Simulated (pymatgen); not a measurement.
# NaFeO₂: X-ray powder diffraction

NaFeO₂ is trigonal, space group R3̄m (No. 166). This is a computed pattern, not a measured one: kinematic X-ray intensities for Cu Kα₁ radiation (1.5406 Å) from 5° to 40°, with B factors of 0.7 to 1.0 Å² and neutral spherical atoms. Lines under 1 % of the strongest are left out. Each line is drawn as a peak 0.11° wide.

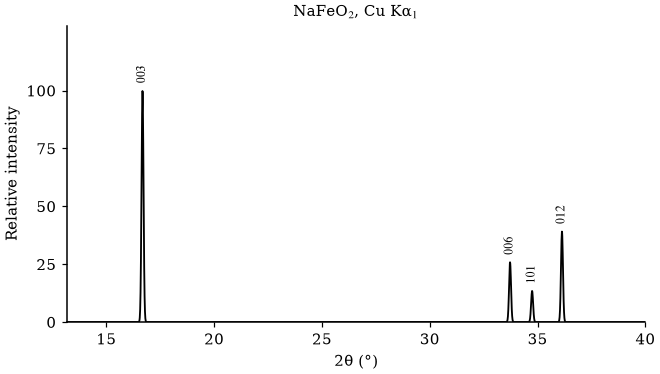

**What d belongs to the highest line, at 2θ = 16.68°?** d = λ / (2 sin θ) = 1.5406 / (2 × sin 8.340°) = 5.311 Å; the planes are (003).

**Where would the line at 33.72° stand with Cr Kα radiation (2.291 Å)?** The spacing stays at 2.656 Å, so sin θ = 2.291 / (2 × 2.656) = 0.4313 and 2θ = 51.1°.

Cost of the run (pymatgen, X-ray powder pattern, NaFeO2): 2.2 s of wall time on 1 thread of Arm Neoverse N1, shared host.
